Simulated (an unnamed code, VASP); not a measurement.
# Cross-check of Cr2HgS4 between VASP and the unnamed code

Wanted: the spread between two codes on one cell, functional and k mesh.

Method: plane waves, with VASP 6.6.1 beside it; single point at PBE, DFT+U, in the unnamed code.

**1. Starting point**

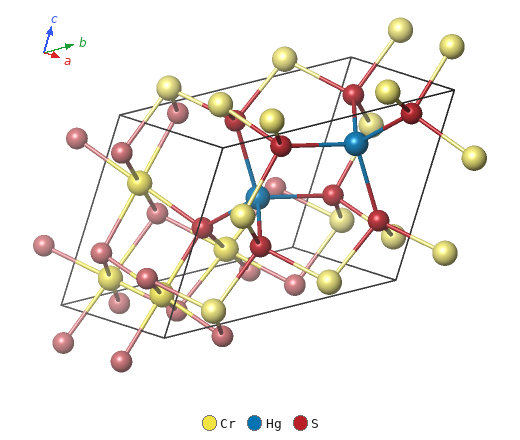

The starting structure, seen slightly off an axis (chromium yellow, mercury blue, sulfur red). Some periodic images of atoms are drawn too.

**2. The unnamed code: single point, PBE, DFT+U**

The unnamed code runs on its default PAW (the set named soft_2) files.

With cell and atoms fixed, the geometry can't cause a difference; cores, projectors, grids and the points listed under the comparison can.

Input file input.yaml:

```yaml
crystal:
  lattice:
    - [0.0, 5.15024556, 5.15024556]
    - [5.15024556, 0.0, 5.15024556]
    - [5.15024556, 5.15024556, 0.0]
  atoms:
    - { symbol: Cr, position: [0.125, 0.125, 0.125], spin: 3.0 }
    - { symbol: Cr, position: [0.625, 0.125, 0.125], spin: 3.0 }
    - { symbol: Cr, position: [0.125, 0.125, 0.625], spin: 3.0 }
    - { symbol: Cr, position: [0.125, 0.625, 0.125], spin: 3.0 }
    - { symbol: Hg, position: [0.5, 0.5, 0.5] }
    - { symbol: Hg, position: [0.75, 0.75, 0.75] }
    - { symbol: S, position: [0.89092551, 0.32722347, 0.89092551] }
    - { symbol: S, position: [0.35907449, 0.35907449, 0.92277653] }
    - { symbol: S, position: [0.35907449, 0.35907449, 0.35907449] }
    - { symbol: S, position: [0.92277653, 0.35907449, 0.35907449] }
    - { symbol: S, position: [0.89092551, 0.89092551, 0.89092551] }
    - { symbol: S, position: [0.32722347, 0.89092551, 0.89092551] }
    - { symbol: S, position: [0.35907449, 0.92277653, 0.35907449] }
    - { symbol: S, position: [0.89092551, 0.89092551, 0.32722347] }
hamiltonian:
  xc: pbe
  pseudopotentials: { kind: paw }
  hubbard: { sites: [{ species: Cr, l: d, u_eff: 3.5 }] }
magnetization:
  spin_polarized: true
kpoints:
  mp_grid: { grid: [6, 6, 6] }
scf:
  occupations: { method: fermi_dirac, width: 0.1 }
  n_extra_bands: 15
output:
  forces: true
  stress: true
  eigenvalues: true
  write_density: true
  write_potential: true
  elf: true
  volumetric_format: npy
```

Started as:

```console
dft run input.yaml --threads 4 --pin off --max-ram 9216MiB --backend cpu --events-out ev --progress --plain --runs-dir out
```

Numbers of over 12 decimals in the logs are rounded to 6 here.

The log of the run:

```text
Warning: the band count 87 (scf.n_extra_bands) hosts the net moment |M| = 12.0000 μB (N_el = 144) but caps the reachable moment at 2·n_bands − N_el = 30.0000 μB, below the 94 bands that the automatic rule leaves for it — a moment growing past the seed, or the majority channel's smearing tail, pins there with fewer empty majority states than that count leaves; raise or omit scf.n_extra_bands unless the cap is intended
Cr: projections on atomic orbitals take those of the free atom [Ne] 3s2 3p6 3d5 4s1, of charge +0.00 (hamiltonian.pseudopotentials.projection_atoms); the dataset's partial waves leave at most 7.0e-7 of an orbital's norm unspanned inside its sphere
Hg: projections on atomic orbitals take those of the free atom [Kr 4d10 4f14] 5s2 5p6 5d10 6s2, of charge +0.00 (hamiltonian.pseudopotentials.projection_atoms); the dataset's partial waves leave at most 1.0e-4 of an orbital's norm unspanned inside its sphere
S: projections on atomic orbitals take those of the free atom [Ne] 3s2 3p4, of charge +0.00 (hamiltonian.pseudopotentials.projection_atoms); the dataset's partial waves leave at most 1.6e-7 of an orbital's norm unspanned inside its sphere
scf.n_extra_bands = 15 over 72 filled bands (N_el = 144.0): the run solves 87 bands
Engine: dft, x86_64-unknown-linux-gnu
Pseudopotentials: kind: paw
Pseudopotential: Cr, paw, valence charge 14, recommended cutoff 420 eV (normal), Cr.paw
Pseudopotential: Hg, paw, valence charge 20, recommended cutoff 420 eV (normal), Hg.paw
Pseudopotential: S, paw, valence charge 6, recommended cutoff 420 eV (normal), S.paw
Functional definition: PBE
  parameter kappa = 0.804
  parameter beta = 0.066725
  exchange = pbe_x(kappa = kappa, mu = beta*pi^2/3)
  correlation = pbe_c(beta = beta)
Crystal: 14 atoms, lattice volume = 273.221 Å³
Basis set: ecut = 420 eV, 5329 PW (Γ), exchange–correlation on 100×100×100 points (8 copies of the dense FFT grid, shifted against one another)
Bands: 87, of which v1, the nominal top of the filled ones, is band 72 counted from 1 (71 counted from 0)
Symmetry: 48 space group operations
Space group: Fd-3m (ITA 227), of the structure as read, at distance tolerance 6.5e-5 Å
Magnetic group: BNS 227.128 (UNI 1630), of the structure as read, at distance tolerance 6.5e-5 Å
k-points: 16 of 216
Non-local potential: Cr, projectors of the file, l = 0: 3, l = 1: 2, l = 2: 3, l = 3: 1
Non-local potential: Hg, projectors of the file, l = 0: 3, l = 1: 2, l = 2: 2, l = 3: 1
Non-local potential: S, projectors of the file, l = 0: 2, l = 1: 2, l = 2: 2
PAW form: soft (Blöchl's): semilocal exchange-correlation on the pseudo side does not see the compensation charge
PAW one-centre angular grid: Cr, 590 points (default); XC on 64 Gauss nodes
PAW one-centre angular grid: Hg, 590 points (default); XC on 64 Gauss nodes
PAW one-centre angular grid: S, 110 points (default); XC on 64 Gauss nodes
Initial density: superposition of atomic densities (chi_scale 0.1, normalization cell, long waves kept (reshape's long-wave potential 0.13 eV rms))
Starting moments: Σ|m| = 12 μB on 4 of 14 sites
Initial wavefunctions: pseudopotential atomic-orbital guess
Functional: x = pbe(κ = 0.804, μ = 0.219515), c = pbe(β = 0.066725)
SCF iter   1: F=—  HF=-48360.706695 eV  |F-HF|=—  |Δ(HF+E_count)|=         —  Δρ=4.64e-2 (↑4.64e-2 ↓4.36e-2)  dr2=4.35e1  dr2_m=8.63e-1  M=12.037 μB ∫|m|=15.146 μB  β_m=1.00  ethr=3.10e-3  ⟨swp⟩=5.6  Hψ=10267  notcnv=0
preconditioner: auto → Resta (q_TF=auto, 2.452 Å⁻¹)  ε∞=9.6  [insulator: Δε(μ)=0.247 eV  Ē_g=7.505 eV  σ=0.100 eV  W_gap=0.52  n_scr=64 (ndim 8)  ℏωp=22.0 eV  f_vac=0.007  D(μ)=1.25/eV (n_scr^D=0)  ε∞_Penn≈9.6]
spin=Collinear: Resta preconditioning applied to the charge; magnetization (m = ρ↑ − ρ↓) channel mixes plain (no charge-response kernel on spin).
SCF iter   2: F=—  HF=-48356.878434 eV  |F-HF|=—  |Δ(HF+E_count)|=    3.83e0  Δρ=2.45e-2 (↑1.99e-2 ↓2.45e-2)  dr2=1.50e1  dr2_m=5.57e-2  M=12.003 μB ∫|m|=15.898 μB  β_m=1.00  ethr=3.10e-3  ⟨swp⟩=3.0  Hψ=5513  notcnv=0  defer=82
SCF iter   3: F=—  HF=-48354.135717 eV  |F-HF|=—  |Δ(HF+E_count)|=    2.74e0  Δρ=1.08e-2 (↑1.08e-2 ↓8.87e-3)  dr2=2.40e0  dr2_m=3.36e-2  M=12.003 μB ∫|m|=16.258 μB  β_m=1.00  ethr=3.10e-3  ⟨swp⟩=3.2  Hψ=5174  notcnv=0  defer=105
SCF iter   4: F=—  HF=-48353.976617 eV  |F-HF|=—  |Δ(HF+E_count)|=   1.59e-1  Δρ=9.14e-3 (↑9.14e-3 ↓5.43e-3)  dr2=5.47e-1  dr2_m=2.51e-2  M=11.999 μB ∫|m|=15.931 μB  β_m=0.30  ethr=1.67e-3  ⟨swp⟩=3.2  Hψ=4817  notcnv=0  defer=116
SCF iter   5: F=—  HF=-48354.186654 eV  |F-HF|=—  |Δ(HF+E_count)|=   2.10e-1  Δρ=6.46e-3 (↑6.46e-3 ↓3.86e-3)  dr2=3.15e-1  dr2_m=1.41e-2  M=11.999 μB ∫|m|=15.845 μB  β_m=0.30  ethr=3.80e-4  ⟨swp⟩=2.1  Hψ=3624  notcnv=0  defer=112
SCF iter   6: F=—  HF=-48354.284561 eV  |F-HF|=—  |Δ(HF+E_count)|=   9.79e-2  Δρ=2.39e-3 (↑2.39e-3 ↓2.34e-3)  dr2=5.95e-2  dr2_m=1.25e-3  M=12.000 μB ∫|m|=15.912 μB  β_m=1.00  ethr=2.19e-4  ⟨swp⟩=2.4  Hψ=4389  notcnv=0  defer=112
SCF iter   7: F=—  HF=-48354.352337 eV  |F-HF|=—  |Δ(HF+E_count)|=   6.78e-2  Δρ=1.82e-3 (↑1.82e-3 ↓1.14e-3)  dr2=1.35e-2  dr2_m=3.01e-3  M=12.000 μB ∫|m|=15.730 μB  β_m=0.30  ethr=4.13e-5  ⟨swp⟩=2.0  Hψ=4026  notcnv=0  defer=115
SCF iter   8: F=—  HF=-48354.398208 eV  |F-HF|=—  |Δ(HF+E_count)|=   4.59e-2  Δρ=1.27e-3 (↑1.27e-3 ↓9.64e-4)  dr2=1.77e-3  dr2_m=2.78e-3  M=12.000 μB ∫|m|=15.663 μB  β_m=0.30  ethr=9.35e-6  ⟨swp⟩=2.0  Hψ=4782  notcnv=0  defer=115
Mixer restart at iter 8: flushing history
spin-set hold released at iteration 8 (site moments contracting): the magnetisation degrees of freedom join the quasi-Newton model from the next iteration; the mixer history was flushed
SCF iter   9: F=—  HF=-48354.423531 eV  |F-HF|=—  |Δ(HF+E_count)|=   2.53e-2  Δρ=1.51e-3 (↑1.51e-3 ↓8.71e-4)  dr2=2.62e-3  dr2_m=3.33e-3  M=11.999 μB ∫|m|=15.591 μB  β_m=0.62  ethr=1.23e-6  ⟨swp⟩=2.0  Hψ=3645  notcnv=0  defer=115
SCF iter  10: F=—  HF=-48354.463148 eV  |F-HF|=—  |Δ(HF+E_count)|=   3.96e-2  Δρ=1.02e-3 (↑4.87e-4 ↓1.02e-3)  dr2=3.16e-3  dr2_m=6.94e-4  M=11.999 μB ∫|m|=15.357 μB  β_m=0.63  ethr=1.23e-6  ⟨swp⟩=2.9  Hψ=5775  notcnv=0  defer=115
SCF iter  11: F=—  HF=-48354.464741 eV  |F-HF|=—  |Δ(HF+E_count)|=   1.59e-3  Δρ=1.09e-3 (↑1.09e-3 ↓3.70e-4)  dr2=1.98e-3  dr2_m=1.31e-3  M=11.999 μB ∫|m|=15.268 μB  β_m=0.81  ethr=1.23e-6  ⟨swp⟩=2.1  Hψ=5183  notcnv=0  defer=115
SCF iter  12: F=—  HF=-48354.465797 eV  |F-HF|=—  |Δ(HF+E_count)|=   1.06e-3  Δρ=2.16e-4 (↑2.16e-4 ↓1.94e-4)  dr2=3.20e-5  dr2_m=9.57e-5  M=11.999 μB ∫|m|=15.206 μB  β_m=0.84  ethr=1.23e-6  ⟨swp⟩=2.0  Hψ=4094  notcnv=0  defer=115
SCF iter  13: F=—  HF=-48354.465981 eV  |F-HF|=—  |Δ(HF+E_count)|=   1.83e-4  Δρ=6.65e-5 (↑6.65e-5 ↓4.27e-5)  dr2=3.78e-6  dr2_m=7.04e-6  M=11.999 μB ∫|m|=15.173 μB  β_m=0.83  ethr=2.22e-8  ⟨swp⟩=2.4  Hψ=5209  notcnv=0  defer=116
SCF iter  14: F=—  HF=-48354.465994 eV  |F-HF|=—  |Δ(HF+E_count)|=   1.34e-5  Δρ=2.45e-5 (↑2.45e-5 ↓3.76e-6)  dr2=1.93e-6  dr2_m=3.40e-7  M=11.999 μB ∫|m|=15.163 μB  β_m=0.92  ethr=2.63e-9  ⟨swp⟩=2.4  Hψ=4992  notcnv=0  defer=116
SCF iter  15: F=-48354.465994 eV  HF=-48354.465994 eV  |F-HF|=7.58e-9  |Δ(HF+E_count)|=   2.96e-8  Δρ=1.05e-6 (↑1.05e-6 ↓1.00e-6)  dr2=1.62e-8  dr2_m=7.08e-10  M=11.999 μB ∫|m|=15.162 μB  ethr=6.94e-11  ⟨swp⟩=10.6  Hψ=20214  notcnv=0
SCF 1 converged in 15 iterations: F = -48354.465994 eV  dr2 = 1.62e-8
  greatest PAW one-centre occupation: 1.000 electrons in one spin orbital (limit 2), on the Hg atom at site 5 (counted from 0), in its partial waves of l = 0
the search or the solves at the SCF's close seem to have found levels that the self-consistency loop had missed (the run counts 2). By its estimate they hold under 1e-12 electrons; where the run keeps them, the occupations were computed again with them
SCF converged after 15 iterations
Magnetization: 11.9991 μB (77.9996 up, 66.0004 down)
Absolute magnetization: 15.1625 μB (∫|ρ↑−ρ↓|, with the PAW one-centre terms)
Spin contamination: 0.6529 ħ² per cell (⟨S²⟩ above its minimum at these occupations)
Per-site moments (μB) at R_I (Å): [(2.957296, 0.999165), (2.957296, 0.999165), (2.957296, 0.999165), (2.957296, 0.999165), (-0.00862171, 1.037127), (-0.00862171, 1.037127), (-0.150771, 0.999165), (-0.150771, 0.999165), (-0.150771, 0.999165), (-0.150771, 0.999165), (-0.150771, 0.999165), (-0.150771, 0.999165), (-0.150771, 0.999165), (-0.150771, 0.999165)]
Free energy (F): -48354.465994 eV
Harris-Foulkes:  -48354.465994 eV  (|F-HF|=7.58e-9)
Internal energy: -48354.461018 eV  (E = F + TS)
E sigma→0 (E₀):  -48354.463506 eV
Entropy (-TS):   -0.004976 eV (-0.355 meV/atom)
Fermi energy:    9.108870 eV
--- Per-component energies (eV) ---
  E_band       = -2046.947942
  E_kinetic    = 3427.295667
  E_local      = -15180.021653  (includes V_loc(G=0)·N_el)
  E_nonlocal   = 698.459500
  E_hartree    = 6420.417747
  E_xc         = -1773.511760
  E_vxc        = -1932.645621  (∫ρ·V_xc dr)
  E_hubbard    = 7.505144  (on-site DFT+U / exact-exchange correction)
  E_vhub       = -17.609628  (the Hubbard potential's part of the band-sum identity)
  E_paw        = -29477.434507  (= ΣΔE_a)
  E_vpaw       = -1883.253935  (= ΣTr[D̂ρ^β])
  E_aug_tail   = 0.003575  (compensation charges beyond the density's cutoff)
  E_ewald      = -12477.174730
  E_smearing   = -0.004976  (= −TS)
  E_closure    = 0.000000  (closes the sum)
  Σ components = -48354.465994   (vs F -48354.465994, Δ=0.00e0)
--- Forces (eV/Å), atoms counted from 1 ---
  atom   1  Cr     0.00000000     0.00000000     0.00000000
  atom   2  Cr     0.00000000    -0.00000000     0.00000000
  atom   3  Cr     0.00000000    -0.00000000     0.00000000
  atom   4  Cr     0.00000000    -0.00000000     0.00000000
  atom   5  Hg     0.00000000     0.00000000    -0.00000000
  atom   6  Hg    -0.00000000    -0.00000000     0.00000000
  atom   7  S      0.05964524    -0.05964524     0.05964524
  atom   8  S     -0.05964524    -0.05964524     0.05964524
  atom   9  S      0.05964524     0.05964524     0.05964524
  atom  10  S      0.05964524    -0.05964524    -0.05964524
  atom  11  S     -0.05964524    -0.05964524    -0.05964524
  atom  12  S     -0.05964524     0.05964524     0.05964524
  atom  13  S     -0.05964524     0.05964524    -0.05964524
  atom  14  S      0.05964524     0.05964524    -0.05964524
  max |Σ_I F_I| component: 7.63e-17 eV/Å
--- Stress (GPa, compression-positive) ---
        3.201700       0.000000      -0.000000
        0.000000       3.201700       0.000000
       -0.000000      -0.000000       3.201700
  P = ⅓ Tr σ = 3.2017 GPa (32.017 kbar)
--- Band table (eV; the first three rows and the last of 32) ---
  k-point 0 ↑: bands = [... 68 lower, 6.4608, 7.0399, 7.0399, 7.0399, 7.0638, 7.0638, 7.0638, 8.7180, ... 11 higher]
  k-point 1 ↑: bands = [... 68 lower, 6.7719, 6.8980, 6.9275, 6.9275, 7.1278, 7.1952, 7.1952, 8.2831, ... 11 higher]
  k-point 2 ↑: bands = [... 68 lower, 6.7101, 6.9745, 6.9745, 7.0440, 7.2559, 7.5676, 7.5676, 7.6349, ... 11 higher]
  k-point 15 ↓: bands = [... 68 lower, 11.7395, 11.7395, 11.8875, 11.8875, 12.1307, 12.1307, 12.2154, 12.2154, ... 11 higher]
Occupation matrices written to <dir>
```

Run time: 23 s. Hardware: 4 threads of Intel Xeon at 2.60GHz (Ice Lake), shared host; peak memory 1.5 GiB; 82 s of CPU time.

The column dr2 measures how far the density is from self-consistency, as an energy; F and HF (Harris–Foulkes) agree once it is small.

The run ends at a pressure of 3.20 GPa, with forces up to 0.10 eV/Å.

(Continued in part 2 of 2.)

[Lines on the potential files, build, host, timing and source positions are cut from VASP's logs without a mark.]

[Logs are printed without paths, hosts, clocks, repeated set-up lines and the standing remarks that a program may print on its own settings, such as how far it seeks lower states.]

[Hosts, paths, dates, database ids (printed as entryN), source tags and the programs' standing remarks are cut or masked in the printed files.]
